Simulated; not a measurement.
# SnS₂: zone-centre modes as displacements

SnS₂ (space group P6₃mc, No. 186). Drawn are two of the zone-centre modes. The arrows give direction and relative size of each atom's displacement. Modes computed with PBEsol, with spin–orbit coupling by linear response (a plane-wave cutoff of 420 eV and 9 × 9 × 2 k-points), at the computed lattice constants.

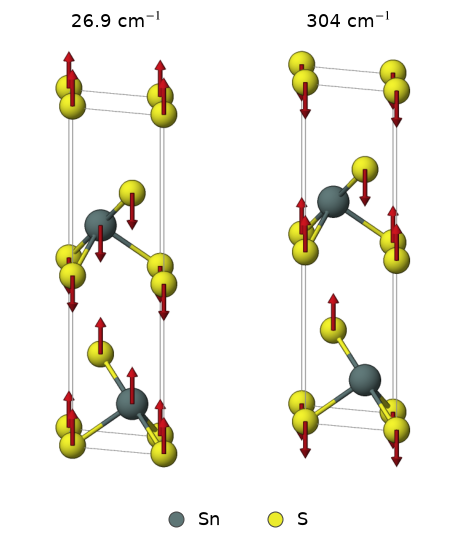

The mode at 26.9 cm⁻¹: Sn has 65 % of the kinetic energy. The mode at 304 cm⁻¹: only S atoms move.

This is not the usual form of SnS₂, which has the space group P3̄m1. Its layers are held together partly by dispersion forces, which PBEsol leaves out, so spacings and soft modes between them are uncertain.

Run time: 4.1 min on 4 threads of Arm Neoverse V2, shared host (DFPT phonons, PBEsol, spin-orbit, SnS2, 6 atoms, k-mesh 9×9×2, cutoff 420 eV).
